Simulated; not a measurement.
Run report: LiSiH3O, geometry relaxation

System: LiSiH3O.
Method: RKS PBE0-D4/def2-TZVP.

Figures and captions count atoms from 1; the log counts them from 0 in places.

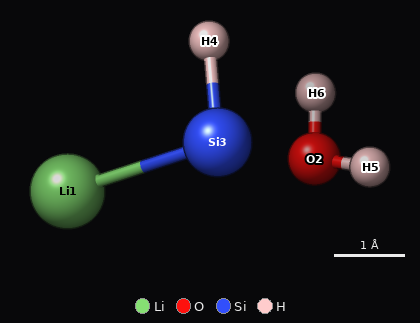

*The starting structure (ball-and-stick view, seen at a tilt; atoms are numbered from 1 in the order of the input). Sticks mark near contacts.*

Bond lengths as drawn: H–O 0.98 Å, H–Si 1.57 Å and Li–Si 2.59 Å.

### Input
```yaml
crystal:
  periodic: [false, false, false]
  atoms:
    - {symbol: Li, position_ang: [0.701291, -2.849246, 0.602796]}
    - {symbol: O, position_ang: [0.720617, 0.687505, -0.263845]}
    - {symbol: Si, position_ang: [-0.485361, -0.597926, 1.081719]}
    - {symbol: H, position_ang: [-1.395907, -0.757497, -0.186135]}
    - {symbol: H, position_ang: [0.541612, 1.524336, 0.210739]}
    - {symbol: H, position_ang: [0.061138, 0.688113, -0.988534]}
basis:
  gaussian: {orbitals: def2-TZVP}
hamiltonian: {xc: pbe0, dispersion: d4}
relax: {f_tol: 0.005, max_steps: 200}
```

Machine: 2 threads of AMD EPYC, 23 GiB of memory available, shared host.

Launched with:
```bash
dft run in.yaml --threads 2 --pin off --events-out ev --progress --plain --max-ram 4352MiB
```

### Output
```
Functional definition: PBE0
  name "PBE0"
  cite "Adamo & Barone, J. Chem. Phys. 110, 6158 (1999) doi:10.1063/1.478522"
  cite "Perdew, Burke & Ernzerhof, Phys. Rev. Lett. 77, 3865 (1996) doi:10.1103/PhysRevLett.77.3865"
  parent pbe
  parameter a = 0.25
  parameter kappa = 0.804
  parameter beta = 0.06672455060314922
  exchange = (1 - a)*pbe_x(kappa = kappa, mu = beta*pi^2/3) + a*exact_x
  correlation = pbe_c(beta = beta)
680 factors; their error is unknown
mean field evaluation 1: about -10167.0341 eV, gradient 4.5e1 eV
mean field evaluation 2: about -10161.4615 eV, gradient 6.9e1 eV
mean field evaluation 4: about -10170.9447 eV, gradient 1.8e0 eV
mean field evaluation 8: about -10170.9566 eV, gradient 4.5e-2 eV
mean field evaluation 16: about -10170.9912 eV, gradient 5.5e-5 eV
mean field -10170.99121287 eV, -373.7770329275 hartree, gradient 8.3e-6 eV, S^2 0.000000; 0 other end points of the search recorded, 0 dependent functions left out
the calculation of the forces begins
reference -10170.99124743 eV, -373.7770341977 hartree; 14, 14 occupied and 86, 86 virtual orbitals, 680 factors
relax step   1: F+E_penalty+E_count = -10171.06475772 eV  Δ(F+E_penalty+E_count) = +0.000e0 eV  max|allowed force component| = 7.470e-1 eV/Å  Δτ_max = 0.0000 Å  (29 SCF iters, accepted)
these checks for a lower state are left out or cut short: starts, cluster_reference, orbital_swaps, neighbouring_geometries, increment
680 factors; their error is unknown
mean field -10171.00983859 eV, -373.7777174101 hartree, gradient 2.2e-5 eV, S^2 0.000000; 0 other end points of the search recorded, 0 dependent functions left out
[... from here on the field's lines of each further geometry are left out, up to the last ...]
relax step   2: F+E_penalty+E_count = -10171.08320899 eV  Δ(F+E_penalty+E_count) = -1.845e-2 eV  max|allowed force component| = 3.456e-1 eV/Å  Δτ_max = 0.0600 Å  (33 SCF iters, accepted)
relax step   3: F+E_penalty+E_count = -10171.08689007 eV  Δ(F+E_penalty+E_count) = -3.681e-3 eV  max|allowed force component| = 7.932e-2 eV/Å  Δτ_max = 0.0185 Å  (33 SCF iters, accepted)
relax step   4: F+E_penalty+E_count = -10171.08712237 eV  Δ(F+E_penalty+E_count) = -2.323e-4 eV  max|allowed force component| = 1.405e-1 eV/Å  Δτ_max = 0.0333 Å  (33 SCF iters, accepted)
relax step   5: F+E_penalty+E_count = -10171.08891898 eV  Δ(F+E_penalty+E_count) = -1.797e-3 eV  max|allowed force component| = 2.590e-2 eV/Å  Δτ_max = 0.0270 Å  (33 SCF iters, accepted)
relax step   6: F+E_penalty+E_count = -10171.08936675 eV  Δ(F+E_penalty+E_count) = -4.478e-4 eV  max|allowed force component| = 2.833e-2 eV/Å  Δτ_max = 0.0254 Å  (31 SCF iters, accepted)
relax step   7: F+E_penalty+E_count = -10171.08955133 eV  Δ(F+E_penalty+E_count) = -1.846e-4 eV  max|allowed force component| = 2.043e-1 eV/Å  Δτ_max = 0.0655 Å  (32 SCF iters, accepted)
relax step   8: F+E_penalty+E_count = -10171.09040090 eV  Δ(F+E_penalty+E_count) = -8.496e-4 eV  max|allowed force component| = 3.172e-2 eV/Å  Δτ_max = 0.0392 Å  (32 SCF iters, accepted)
relax step   9: F+E_penalty+E_count = -10171.09060852 eV  Δ(F+E_penalty+E_count) = -2.076e-4 eV  max|allowed force component| = 6.294e-3 eV/Å  Δτ_max = 0.0188 Å  (31 SCF iters, accepted)
relax step  10: F+E_penalty+E_count = -10171.09063943 eV  Δ(F+E_penalty+E_count) = -3.091e-5 eV  max|allowed force component| = 1.344e-2 eV/Å  Δτ_max = 0.0161 Å  (33 SCF iters, accepted)
relax step  11: F+E_penalty+E_count = -10171.09057945 eV  Δ(F+E_penalty+E_count) = +5.998e-5 eV  max|allowed force component| = 2.850e-2 eV/Å  Δτ_max = 0.0219 Å  (33 SCF iters, rejected (line search))
relax step  12: F+E_penalty+E_count = -10171.09065993 eV  Δ(F+E_penalty+E_count) = -2.050e-5 eV  max|allowed force component| = 6.397e-3 eV/Å  Δτ_max = 0.0079 Å  (33 SCF iters, accepted)
the calculation of the forces begins
reference -10171.01731033 eV, -373.7779919914 hartree; 14, 14 occupied and 86, 86 virtual orbitals, 680 factors
relax step  13: F+E_penalty+E_count = -10171.09066190 eV  Δ(F+E_penalty+E_count) = -1.970e-6 eV  max|allowed force component| = 3.771e-3 eV/Å  Δτ_max = 0.0035 Å  (34 SCF iters, accepted)
```

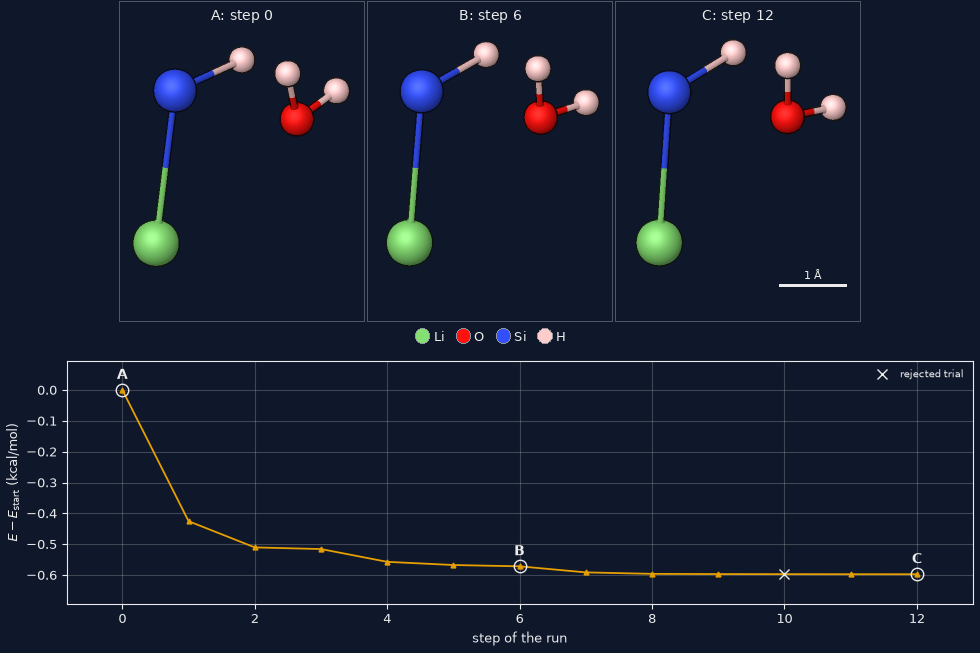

*Frames of the relaxation (ball-and-stick view, seen at a tilt) above the curves, on which the letters mark them (the first geometry is step 0 here and step 1 in the log).*

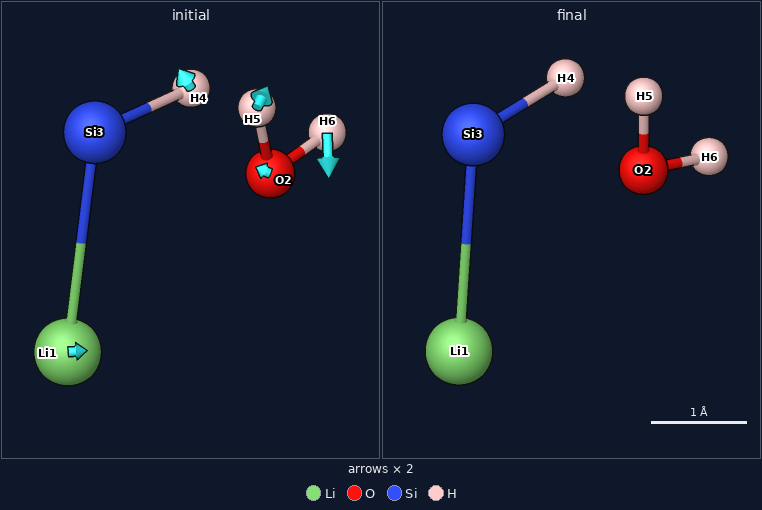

*Before (left) and after (right) the relaxation, at one scale (ball-and-stick view, seen at a tilt). The teal arrows give the displacements, magnified 2 times.*

The energy falls by 0.60 kcal/mol in 12 geometry steps. The largest force component goes from 0.75 to 0.0038 eV/Å. The line search rejected the trial step at point 10 (counted from 0) and went back. H6 moves most after the best rigid fit: 0.25 Å. By element the largest moves are H 0.25 Å, Li 0.11 Å, O 0.09 Å, Si 0.04 Å. Among the contacts that change: Li1–Si3 2.590 → 2.551 Å, Si3–H4 1.569 → 1.541 Å, O2–H5 0.979 → 0.963 Å. Among the angles that change: Li1–Si3–H4 91.6° → 94.8°, H5–O2–H6 103.6° → 106.4°. (Atoms are counted from 1 in the order of the input.)

```
680 factors; their error is unknown
mean field -10171.01727589 eV, -373.7779907258 hartree, gradient 1.4e-5 eV, S^2 0.000000; 1 other end points of the search recorded, 0 dependent functions left out
the calculation of the forces begins
reference -10171.01731033 eV, -373.7779919914 hartree; 14, 14 occupied and 86, 86 virtual orbitals, 680 factors
Total energy: -10171.09069634 eV, -373.7806888775 hartree
Atom 0 at     0.703799    -2.807524     0.501731 Å, force    -0.000011    -0.000545     0.000042 eV/Å
Atom 1 at     0.695008     0.693090    -0.174886 Å, force    -0.002794     0.003771     0.000315 eV/Å
Atom 2 at    -0.469986    -0.623069     1.101887 Å, force    -0.000697     0.000375    -0.002044 eV/Å
Atom 3 at    -1.453173    -0.674844    -0.084032 Å, force     0.000614    -0.000492     0.001545 eV/Å
Atom 4 at     0.396213     1.552126     0.141077 Å, force     0.001792    -0.003434    -0.001714 eV/Å
Atom 5 at     0.271529     0.555506    -1.029037 Å, force     0.001095     0.000325     0.001856 eV/Å
Dipole moment:     0.566918    -0.305030    -0.606761 e Å
```

### Trajectory as extended XYZ (Å, eV, eV/Å), 13 frames, from step=1 to step=13
```
6
Properties=species:S:1:pos:R:3:forces:R:3 step=1 energy=-10171.06476
Li    0.7013   -2.8492    0.6028   -0.0485   0.1156   0.0182
O     0.7206    0.6875   -0.2638   -0.7470   0.6777  -0.1578
Si   -0.4854   -0.5979    1.0817   -0.1068  -0.1304  -0.2976
H    -1.3959   -0.7575   -0.1861    0.1652   0.0331   0.2605
H     0.5416    1.5243    0.2107    0.2161  -0.6095  -0.2881
H     0.0611    0.6881   -0.9885    0.5209  -0.0865   0.4647
6
Properties=species:S:1:pos:R:3:forces:R:3 step=2 energy=-10171.08321
Li    0.7052   -2.7925    0.5838    0.0132  -0.0246  -0.0009
O     0.7170    0.6746   -0.2524   -0.3456   0.2547  -0.0793
Si   -0.4984   -0.6106    1.0786   -0.0455   0.0063  -0.0818
H    -1.4123   -0.7573   -0.1663    0.0624   0.0250   0.0796
H     0.5429    1.5100    0.2042    0.1125  -0.1910  -0.0467
H     0.0890    0.6711   -0.9912    0.2031  -0.0704   0.1291
6
Properties=species:S:1:pos:R:3:forces:R:3 step=3 energy=-10171.08689
Li    0.7074   -2.8008    0.5820    0.0078  -0.0105  -0.0003
O     0.7035    0.6753   -0.2467   -0.0793   0.0236  -0.0041
Si   -0.5003   -0.6161    1.0816    0.0268   0.0233  -0.0269
H    -1.4077   -0.7464   -0.1578   -0.0300  -0.0068   0.0023
H     0.5366    1.5116    0.1998    0.0401   0.0241   0.0482
H     0.1039    0.6716   -1.0021    0.0347  -0.0538  -0.0191
6
Properties=species:S:1:pos:R:3:forces:R:3 step=4 energy=-10171.08712
Li    0.7117   -2.8052    0.5744    0.0132  -0.0058  -0.0069
O     0.6865    0.6821   -0.2261    0.0972  -0.1405   0.0585
Si   -0.4983   -0.6201    1.0730   -0.0093   0.0133   0.0344
H    -1.4359   -0.7578   -0.1443    0.0241   0.0346  -0.0061
H     0.5482    1.5372    0.1909   -0.0715   0.0368  -0.0083
H     0.1312    0.6590   -1.0111   -0.0538   0.0615  -0.0715
6
Properties=species:S:1:pos:R:3:forces:R:3 step=5 energy=-10171.08892
Li    0.7133   -2.7992    0.5662    0.0002   0.0003   0.0033
O     0.6921    0.6742   -0.2267    0.0181  -0.0051   0.0259
Si   -0.4971   -0.6132    1.0809    0.0057  -0.0136  -0.0026
H    -1.4266   -0.7387   -0.1431   -0.0077   0.0083   0.0046
H     0.5245    1.5244    0.1932   -0.0141  -0.0056  -0.0207
H     0.1372    0.6478   -1.0139   -0.0022   0.0159  -0.0105
6
Properties=species:S:1:pos:R:3:forces:R:3 step=6 energy=-10171.08937
Li    0.7117   -2.8013    0.5562   -0.0029   0.0052   0.0058
O     0.6935    0.6765   -0.2192   -0.0155   0.0086  -0.0091
Si   -0.4945   -0.6142    1.0862    0.0154  -0.0153  -0.0077
H    -1.4304   -0.7306   -0.1330   -0.0124   0.0069  -0.0001
H     0.5044    1.5290    0.1870   -0.0056  -0.0123  -0.0173
H     0.1586    0.6358   -1.0204    0.0211   0.0069   0.0283
6
Properties=species:S:1:pos:R:3:forces:R:3 step=7 energy=-10171.08955
Li    0.7101   -2.8064    0.5329   -0.0056   0.0065   0.0041
O     0.6954    0.6826   -0.1989   -0.1360   0.0947  -0.1304
Si   -0.4840   -0.6196    1.0945    0.0137  -0.0069  -0.0170
H    -1.4437   -0.7036   -0.1086   -0.0071   0.0002   0.0022
H     0.4530    1.5409    0.1707    0.0264  -0.1167  -0.0631
H     0.2127    0.6013   -1.0338    0.1085   0.0222   0.2043
6
Properties=species:S:1:pos:R:3:forces:R:3 step=8 energy=-10171.09040
Li    0.7100   -2.8012    0.5155   -0.0005  -0.0035   0.0012
O     0.6964    0.6862   -0.1851   -0.0031  -0.0156  -0.0148
Si   -0.4797   -0.6208    1.0955    0.0194  -0.0033   0.0317
H    -1.4458   -0.6857   -0.1013   -0.0190   0.0009  -0.0231
H     0.4309    1.5472    0.1530   -0.0068   0.0176   0.0109
H     0.2316    0.5695   -1.0209    0.0101   0.0038  -0.0059
6
Properties=species:S:1:pos:R:3:forces:R:3 step=9 energy=-10171.09061
Li    0.7072   -2.8069    0.5132   -0.0012   0.0002  -0.0002
O     0.6952    0.6895   -0.1835    0.0003  -0.0004   0.0063
Si   -0.4750   -0.6228    1.0981    0.0049   0.0016  -0.0001
H    -1.4500   -0.6828   -0.0938   -0.0031  -0.0015  -0.0014
H     0.4172    1.5484    0.1513   -0.0016  -0.0038  -0.0058
H     0.2488    0.5698   -1.0286    0.0007   0.0038   0.0011
6
Properties=species:S:1:pos:R:3:forces:R:3 step=10 energy=-10171.09064
Li    0.7039   -2.8082    0.5069   -0.0005   0.0012   0.0006
O     0.6958    0.6926   -0.1792   -0.0111   0.0071   0.0029
Si   -0.4715   -0.6223    1.1003    0.0008  -0.0023  -0.0021
H    -1.4528   -0.6810   -0.0871    0.0044   0.0035   0.0010
H     0.4044    1.5509    0.1462    0.0037  -0.0134  -0.0093
H     0.2635    0.5634   -1.0304    0.0027   0.0039   0.0070
6
Properties=species:S:1:pos:R:3:forces:R:3 step=11 energy=-10171.09058 accepted=F
Li    0.7006   -2.8098    0.4975    0.0015  -0.0007  -0.0003
O     0.6940    0.6950   -0.1719   -0.0069   0.0284  -0.0007
Si   -0.4663   -0.6237    1.1052   -0.0071   0.0056  -0.0198
H    -1.4500   -0.6693   -0.0812   -0.0037  -0.0079   0.0128
H     0.3847    1.5534    0.1372    0.0111  -0.0285  -0.0139
H     0.2804    0.5496   -1.0300    0.0050   0.0031   0.0219
6
Properties=species:S:1:pos:R:3:forces:R:3 step=12 energy=-10171.09066
Li    0.7036   -2.8085    0.5036    0.0003  -0.0001  -0.0005
O     0.6952    0.6933   -0.1762   -0.0038   0.0044   0.0020
Si   -0.4699   -0.6232    1.1012   -0.0012   0.0013  -0.0020
H    -1.4526   -0.6761   -0.0851    0.0012  -0.0003   0.0018
H     0.3982    1.5520    0.1425    0.0022  -0.0064  -0.0034
H     0.2689    0.5578   -1.0293    0.0012   0.0011   0.0020
6
Properties=species:S:1:pos:R:3:forces:R:3 step=13 energy=-10171.09066
Li    0.7038   -2.8075    0.5017    0.0000  -0.0005   0.0000
O     0.6950    0.6931   -0.1749   -0.0028   0.0038   0.0003
Si   -0.4700   -0.6231    1.1019   -0.0007   0.0004  -0.0020
H    -1.4532   -0.6748   -0.0840    0.0006  -0.0005   0.0015
H     0.3962    1.5521    0.1411    0.0018  -0.0034  -0.0017
H     0.2715    0.5555   -1.0290    0.0011   0.0003   0.0019
```

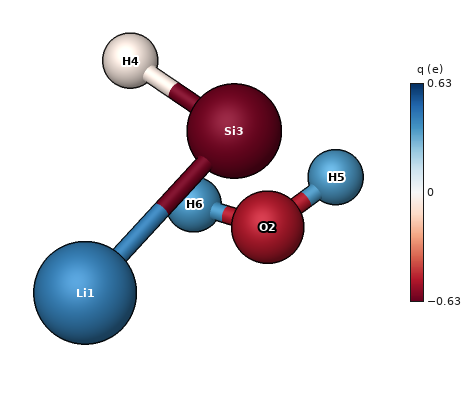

*Mulliken charges, as the colour of each atom (ball-and-stick view, seen at a tilt; atoms are numbered from 1 in the order of the input).*

By element: Li +0.43, O −0.50, Si −0.60 and H −0.06 to +0.37 e.

### Summary

| quantity | value |
| --- | --- |
| outcome | converged |
| total energy | −10171.0907 eV |
| mean-field energy | −10171.0173 eV |
| dispersion energy | −0.0734 eV |
| SCF solution under orbital rotations | stable |
| largest force (length of the vector) at the end | 0.005 eV/Å |
| dipole moment | 4.25 D |
| wall time | 7 s (CPU time 13 s) |
| peak memory | 0.32 GiB |
